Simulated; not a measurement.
Field-gradient calculation of MnRhP (part 1 of 2)

System: MnRhP (9 atoms in the cell).
Method: DFT, r2SCAN, plane-wave PAW, default files, scalar-relativistic, spin-polarised.

The structure derives from a Materials Project entry. It belongs to a series of runs on one base structure; here: functional r2SCAN. Figures and captions count atoms from 1; the log counts them from 0 in places.

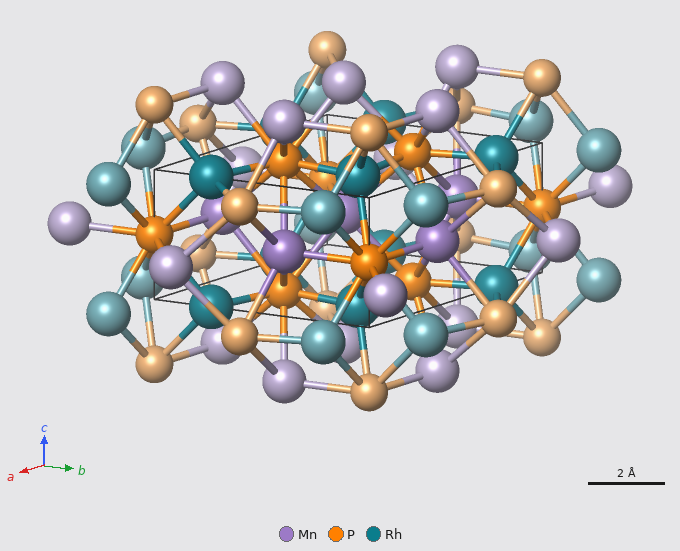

Fig. 1: The structure (ball-and-stick view of the cell of the calculation, seen at an oblique angle; neighbours outside the cell are drawn fainter).

Input file:
```yaml
crystal:
  lattice:
    - [5.9964822205, 0.0, 0.0]
    - [-2.9982411103, 5.1931059363, 0.0]
    - [0.0, 0.0, 3.681793]
  atoms:
    - { symbol: Mn, position: [0.39479, 0.39479, 0.5], spin: 4.0 }
    - { symbol: Mn, position: [0.60521, 0.0, 0.5], spin: 4.0 }
    - { symbol: Mn, position: [0.0, 0.60521, 0.5], spin: 4.0 }
    - { symbol: P, position: [0.6666666667, 0.3333333333, 0.0] }
    - { symbol: P, position: [0.3333333333, 0.6666666667, 0.0] }
    - { symbol: P, position: [0.0, 0.0, 0.5] }
    - { symbol: Rh, position: [0.735009, 0.735009, 0.0] }
    - { symbol: Rh, position: [0.264991, 0.0, 0.0] }
    - { symbol: Rh, position: [0.0, 0.264991, 0.0] }
magnetization:
  spin_polarized: true
kpoints:
  mp_grid: { grid: [7, 7, 9] }
scf:
  occupations: { method: fermi_dirac, width: 0.05 }
hamiltonian:
  xc: r2scan
  pseudopotentials: { kind: paw }
output:
  forces: true
  stress: true
  populations: true
  efg: { quadrupole_moments_barn: { Mn: 0.33 }, contact_densities: true }
```

Launch command:
```bash
dft run input.yaml --threads 1 --pin off --max-ram 3072MiB --backend cpu --events-out ev --progress --plain --runs-dir out
```

Log:
```
Rh: output.efg is read without spin–orbit coupling, which moves field gradients at and beside such atoms by some per cent and up to a factor of two; PAW files take it under magnetization.noncollinear and magnetization.spin_orbit
Engine: dft, aarch64-unknown-linux-gnu
Pseudopotentials: kind: paw
Pseudopotential: Mn, paw, valence charge 15, recommended cutoff 500 eV (meta_gga), Mn.paw
Pseudopotential: P, paw, valence charge 5, recommended cutoff 500 eV (meta_gga), P.paw
Pseudopotential: Rh, paw, valence charge 17, recommended cutoff 500 eV (meta_gga), Rh.paw
Functional definition: r2SCAN
  parameter k0 = 0.174
  parameter k1 = 0.065
  parameter a1 = 4.9479
  exchange = r2scan_x(k0 = k0, k1 = k1, a1 = a1)
  correlation = r2scan_c
Crystal: 9 atoms, lattice volume = 114.652 Å³
Basis set: ecut = 500 eV, 2893 PW (Γ), exchange–correlation on 180×180×108 points (64 copies of the dense FFT grid, shifted against one another)
Bands: 74, of which v1, the nominal top of the filled ones, is band 56 counted from 1 (55 counted from 0)
Symmetry: 12 space group operations
Space group: P-62m (ITA 189), of the structure as read, at distance tolerance 4.9e-5 Å
Magnetic group: BNS 189.221 (UNI 1451), of the structure as read, at distance tolerance 4.9e-5 Å
k-points: 40 of 441 (time reversal used)
Non-local potential: Mn, projectors of the file, l = 0: 3, l = 1: 2, l = 2: 3, l = 3: 1
Non-local potential: P, projectors of the file, l = 0: 2, l = 1: 2, l = 2: 2
Non-local potential: Rh, projectors of the file, l = 0: 3, l = 1: 2, l = 2: 2, l = 3: 1
PAW form: soft (Blöchl's): semilocal exchange-correlation on the pseudo side does not see the compensation charge
PAW frozen core: Mn, regenerated for the run's functional (the file was generated under x = pbe(κ = 0.804, μ = 0.2195149727645171), c = pbe(β = 0.06672455060314922))
PAW frozen core: P, regenerated for the run's functional (the file was generated under x = pbe(κ = 0.804, μ = 0.2195149727645171), c = pbe(β = 0.06672455060314922))
PAW frozen core: Rh, regenerated for the run's functional (the file was generated under x = pbe(κ = 0.804, μ = 0.2195149727645171), c = pbe(β = 0.06672455060314922))
PAW one-centre angular grid: Mn, 590 points (default); XC on 160 Gauss nodes
PAW one-centre angular grid: P, 302 points (default); XC on 160 Gauss nodes
PAW one-centre angular grid: Rh, 590 points (default); XC on 160 Gauss nodes
Initial density: superposition of atomic densities (chi_scale 0.1, normalization cell, long waves kept (reshape's long-wave potential 0.01 eV rms))
Starting moments: Σ|m| = 12 μB on 3 of 9 sites
Initial wavefunctions: pseudopotential atomic-orbital guess
Functional: x = r2scan, c = r2scan; τ floored in thin density (d = 2e-4 eV/Å³)
SCF iter   1: F=—  HF=-33242.331910 eV  |F-HF|=—  |Δ(HF+E_count)|=         —  Δρ=8.16e-2 (↑8.16e-2 ↓7.81e-2)  dr2=4.15e1  dr2_τ=3.16e-1  dr2_m=1.60e-1  M=10.247 μB ∫|m|=11.816 μB  β_m=1.00  ethr=3.10e-3  ⟨swp⟩=6.0  Hψ=22228  notcnv=0  defer=13
Mixer restart at iter 1: flushing history
preconditioner: auto → Kerker (q_TF=auto, 2.714 Å⁻¹)  [metal: Δε(μ)=0.004 eV  Ē_g=8.743 eV  σ=0.050 eV  W_gap=0.02  n_scr=44 (ndim 8)  ℏωp=27.5 eV  f_vac=0.000  D(μ)=4.08/eV (n_scr^D=32)]
spin=Collinear: Kerker preconditioning applied to the charge; magnetization (m = ρ↑ − ρ↓) channel mixes plain (no charge-response kernel on spin).
SCF iter   2: F=—  HF=-33240.890330 eV  |F-HF|=—  |Δ(HF+E_count)|=    1.44e0  Δρ=3.27e-2 (↑3.24e-2 ↓3.27e-2)  dr2=7.14e0  dr2_τ=7.24e-2  dr2_m=2.21e-2  M=9.884 μB ∫|m|=11.992 μB  β_m=1.00  ethr=3.10e-3  ⟨swp⟩=3.0  Hψ=11449  notcnv=0  defer=537  κ⁻¹=1.0e0(r=1)
SCF iter   3: F=—  HF=-33241.239531 eV  |F-HF|=—  |Δ(HF+E_count)|=   3.49e-1  Δρ=1.06e-2 (↑1.06e-2 ↓1.05e-2)  dr2=5.18e-1  dr2_τ=4.43e-3  dr2_m=3.01e-3  M=9.698 μB ∫|m|=12.082 μB  β_m=1.00  ethr=3.10e-3  ⟨swp⟩=2.2  Hψ=9614  notcnv=0  defer=557  κ⁻¹=2.0e-2(r=2)
SCF iter   4: F=—  HF=-33241.439849 eV  |F-HF|=—  |Δ(HF+E_count)|=   2.00e-1  Δρ=8.47e-3 (↑8.17e-3 ↓8.47e-3)  dr2=3.25e-1  dr2_τ=2.57e-3  dr2_m=4.74e-4  M=9.669 μB ∫|m|=12.063 μB  β_m=1.00  ethr=4.67e-4  ⟨swp⟩=2.2  Hψ=7324  notcnv=0  defer=540  κ⁻¹=9.2e-4(r=3)
SCF iter   5: F=—  HF=-33241.565513 eV  |F-HF|=—  |Δ(HF+E_count)|=   1.26e-1  Δρ=2.77e-3 (↑2.51e-3 ↓2.77e-3)  dr2=3.07e-2  dr2_τ=5.96e-4  dr2_m=1.60e-3  M=9.589 μB ∫|m|=11.944 μB  β_m=1.00  ethr=2.93e-4  ⟨swp⟩=2.6  Hψ=11368  notcnv=0  defer=540  κ⁻¹=2.6e-4(r=4)
SCF iter   6: F=—  HF=-33241.544247 eV  |F-HF|=—  |Δ(HF+E_count)|=         —  Δρ=2.37e-3 (↑2.37e-3 ↓1.95e-3)  dr2=1.00e-2  dr2_τ=4.87e-4  dr2_m=9.96e-5  M=9.578 μB ∫|m|=11.903 μB  β_m=1.00  ethr=2.77e-5  ⟨swp⟩=2.5  Hψ=9670  notcnv=0  defer=543
Mixer restart at iter 6: flushing history
SCF iter   7: F=—  HF=-33241.562617 eV  |F-HF|=—  |Δ(HF+E_count)|=   1.84e-2  Δρ=1.79e-3 (↑1.71e-3 ↓1.79e-3)  dr2=7.05e-3  dr2_τ=2.83e-4  dr2_m=8.45e-6  M=9.582 μB ∫|m|=11.908 μB  β_m=1.00  ethr=9.05e-6  ⟨swp⟩=2.0  Hψ=9460  notcnv=0  defer=543  κ⁻¹=1.0e0(r=1)
SCF iter   8: F=—  HF=-33241.582916 eV  |F-HF|=—  |Δ(HF+E_count)|=   2.03e-2  Δρ=1.06e-3 (↑8.86e-4 ↓1.06e-3)  dr2=2.83e-3  dr2_τ=7.75e-5  dr2_m=1.69e-5  M=9.585 μB ∫|m|=11.919 μB  β_m=1.00  ethr=6.35e-6  ⟨swp⟩=2.0  Hψ=11243  notcnv=0  defer=543  κ⁻¹=1.2e-1(r=2)
SCF iter   9: F=—  HF=-33241.588143 eV  |F-HF|=—  |Δ(HF+E_count)|=   5.23e-3  Δρ=3.29e-4 (↑3.22e-4 ↓3.29e-4)  dr2=3.36e-4  dr2_τ=4.57e-6  dr2_m=1.54e-6  M=9.586 μB ∫|m|=11.926 μB  β_m=1.00  ethr=2.55e-6  ⟨swp⟩=2.0  Hψ=11222  notcnv=0  defer=543  κ⁻¹=8.2e-3(r=3)
SCF iter  10: F=—  HF=-33241.588174 eV  |F-HF|=—  |Δ(HF+E_count)|=   3.18e-5  Δρ=1.91e-4 (↑1.78e-4 ↓1.91e-4)  dr2=6.64e-5  dr2_τ=1.71e-6  dr2_m=8.37e-7  M=9.585 μB ∫|m|=11.924 μB  β_m=1.00  ethr=3.03e-7  ⟨swp⟩=2.0  Hψ=8201  notcnv=0  defer=543  κ⁻¹=3.9e-3(r=4)
SCF iter  11: F=—  HF=-33241.588254 eV  |F-HF|=—  |Δ(HF+E_count)|=   8.00e-5  Δρ=8.25e-5 (↑8.16e-5 ↓8.25e-5)  dr2=1.85e-5  dr2_τ=2.27e-7  dr2_m=1.57e-7  M=9.585 μB ∫|m|=11.921 μB  β_m=1.00  ethr=5.98e-8  ⟨swp⟩=2.0  Hψ=10378  notcnv=0  defer=543  κ⁻¹=9.2e-4(r=5)
SCF iter  12: F=—  HF=-33241.588281 eV  |F-HF|=—  |Δ(HF+E_count)|=   2.64e-5  Δρ=5.39e-5 (↑4.81e-5 ↓5.39e-5)  dr2=1.07e-5  dr2_τ=4.75e-8  dr2_m=5.34e-8  M=9.585 μB ∫|m|=11.920 μB  β_m=1.00  ethr=1.66e-8  ⟨swp⟩=2.0  Hψ=8270  notcnv=0  defer=543  κ⁻¹=1.2e-4(r=6)
SCF iter  13: F=—  HF=-33241.588293 eV  |F-HF|=—  |Δ(HF+E_count)|=   1.19e-5  Δρ=2.68e-5 (↑2.68e-5 ↓2.49e-5)  dr2=1.84e-6  dr2_τ=1.96e-8  dr2_m=1.41e-7  M=9.584 μB ∫|m|=11.920 μB  β_m=1.00  ethr=9.61e-9  ⟨swp⟩=2.0  Hψ=9293  notcnv=0  defer=543  κ⁻¹=5.0e-5(r=7)
SCF iter  14: F=—  HF=-33241.588293 eV  |F-HF|=—  |Δ(HF+E_count)|=   5.33e-7  Δρ=1.19e-5 (↑1.10e-5 ↓1.19e-5)  dr2=3.11e-7  dr2_τ=8.43e-9  dr2_m=4.90e-9  M=9.584 μB ∫|m|=11.919 μB  β_m=1.00  ethr=1.66e-9  ⟨swp⟩=2.0  Hψ=8459  notcnv=0  defer=543  κ⁻¹=1.2e-5(r=8)
SCF iter  15: F=—  HF=-33241.588294 eV  |F-HF|=—  |Δ(HF+E_count)|=   6.39e-7  Δρ=7.58e-6 (↑7.09e-6 ↓7.58e-6)  dr2=1.09e-7  dr2_τ=3.43e-9  dr2_m=1.27e-9  M=9.584 μB ∫|m|=11.919 μB  β_m=1.00  ethr=2.80e-10  ⟨swp⟩=2.0  Hψ=10238  notcnv=0  defer=543  κ⁻¹=8.6e-6(r=8)
SCF iter  16: F=—  HF=-33241.588294 eV  |F-HF|=—  |Δ(HF+E_count)|=   5.73e-7  Δρ=4.11e-6 (↑3.96e-6 ↓4.11e-6)  dr2=3.62e-8  dr2_τ=6.97e-10  dr2_m=1.10e-9  M=9.584 μB ∫|m|=11.919 μB  β_m=1.00  ethr=9.79e-11  ⟨swp⟩=2.0  Hψ=10255  notcnv=0  defer=543  κ⁻¹=3.3e-6(r=8)
SCF iter  17: F=-33241.588295 eV  HF=-33241.588295 eV  |F-HF|=1.63e-8  |Δ(HF+E_count)|=   1.48e-7  Δρ=4.05e-6 (↑4.05e-6 ↓3.29e-6)  dr2=6.12e-8  dr2_τ=2.95e-10  dr2_m=9.23e-10  M=9.584 μB ∫|m|=11.919 μB  ethr=3.26e-11  ⟨swp⟩=9.9  Hψ=24852  notcnv=0
SCF 1 converged in 17 iterations: F = -33241.588295 eV  dr2 = 6.12e-8
  greatest PAW one-centre occupation: 1.004 electrons in one spin orbital (limit 2), on the Mn atom at site 1 (counted from 0), in its partial waves of l = 1
```

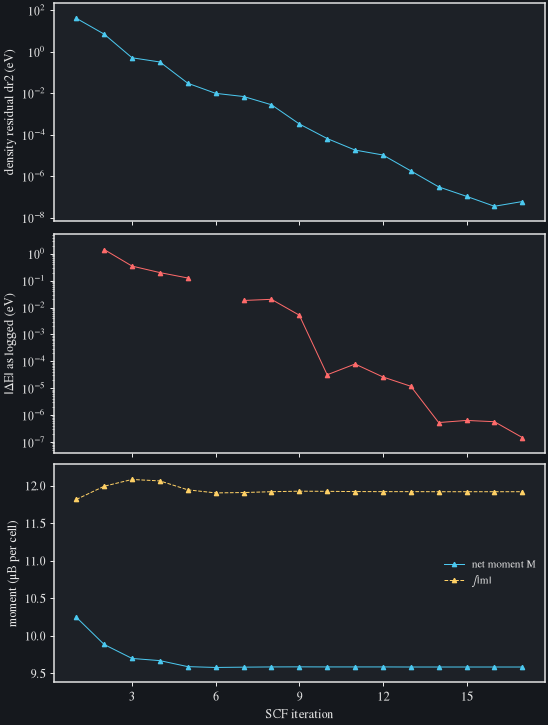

Fig. 2: Convergence of the self-consistent field: density residual dr2, size of the energy change and magnetic moment against the SCF iteration. The residual falls almost steadily, with no more than small rises. The net moment goes from 10.2 to 9.6 μB per cell.

```
this state was not tested for a lower state beside it, because the mixer in use, unlike msr1, does not test its closes by its own steps (another_mixer; see scf.mixing.algorithm and scf.lower_state_search)
SCF converged after 17 iterations
Magnetization: 9.5844 μB (60.2922 up, 50.7078 down)
Absolute magnetization: 11.9165 μB (∫|ρ↑−ρ↓|, with the PAW one-centre terms)
Spin contamination: 1.0976 ħ² per cell (⟨S²⟩ above its minimum at these occupations)
Per-site moments (μB) at R_I (Å): [(3.334523018453054, 0.9765323765308644), (3.3345230184530545, 0.9765323765308644), (3.334523018453055, 0.9765323765308644), (-0.11678818306229766, 0.9207536684430997), (-0.11678818306229748, 0.9207536684430997), (-0.1347962075444259, 0.9765323765308644), (-0.08097694643641332, 0.9207536684431), (-0.08097694643641344, 0.9207536684430997), (-0.08097694643641354, 0.9207536684430997)]
Free energy (F): -33241.588295 eV
Harris-Foulkes:  -33241.588295 eV  (|F-HF|=1.63e-8)
Internal energy: -33241.559492 eV  (E = F + TS)
E sigma→0 (E₀):  -33241.573893 eV
Entropy (-TS):   -0.028803 eV (-3.200 meV/atom)
Fermi energy:    18.684449 eV
--- Per-component energies (eV) ---
  E_band       = -988.557360
  E_kinetic    = 2878.409047
  E_local      = -11550.004248  (includes V_loc(G=0)·N_el)
  E_nonlocal   = 1910.408360
  E_hartree    = 4561.642209
  E_xc         = -1166.108354
  E_vxc        = -1640.359243  (∫ρ·V_xc dr)
  E_paw        = -16487.448377  (= ΣΔE_a)
  E_vpaw       = -1817.723805  (= ΣTr[D̂ρ^β])
  E_aug_tail   = 0.001878  (compensation charges beyond the density's cutoff)
  E_vtau       = 107.409452  (kinetic-family band-sum trace: ∫τ·v_τ [+ j·A + Jᵃ·Aᵃ] dr)
  E_ewald      = -13386.228472
  E_core_change = -2.231534  (= ΣΔE_core)
  E_smearing   = -0.028803  (= −TS)
  E_closure    = -0.000000  (closes the sum)
  Σ components = -33241.588295   (vs F -33241.588295, Δ=0.00e0)
--- Forces (eV/Å), atoms counted from 1 ---
  atom   1  Mn     0.29901088     0.51790203     0.00000000
  atom   2  Mn    -0.59802175    -0.00000000     0.00000000
  atom   3  Mn     0.29901088    -0.51790203     0.00000000
  atom   4  P      0.00000000     0.00000000     0.00000000
  atom   5  P      0.00000000     0.00000000     0.00000000
  atom   6  P     -0.00000000    -0.00000000     0.00000000
  atom   7  Rh    -0.00083994    -0.00145482     0.00000000
  atom   8  Rh     0.00167989     0.00000000     0.00000000
  atom   9  Rh    -0.00083994     0.00145482     0.00000000
  max |Σ_I F_I| component: 2.15e-16 eV/Å
--- Stress (GPa, compression-positive) ---
       16.047068       0.000000       0.000000
        0.000000      16.047068       0.000000
        0.000000       0.000000       1.985883
  P = ⅓ Tr σ = 11.3600 GPa (113.600 kbar)
```

Time and hardware: the run behind this (9 atoms in its input) took 6.4 min on one thread of Arm Neoverse V1, with a peak memory of 1 GiB. The host was shared with other jobs. The program was a development build.
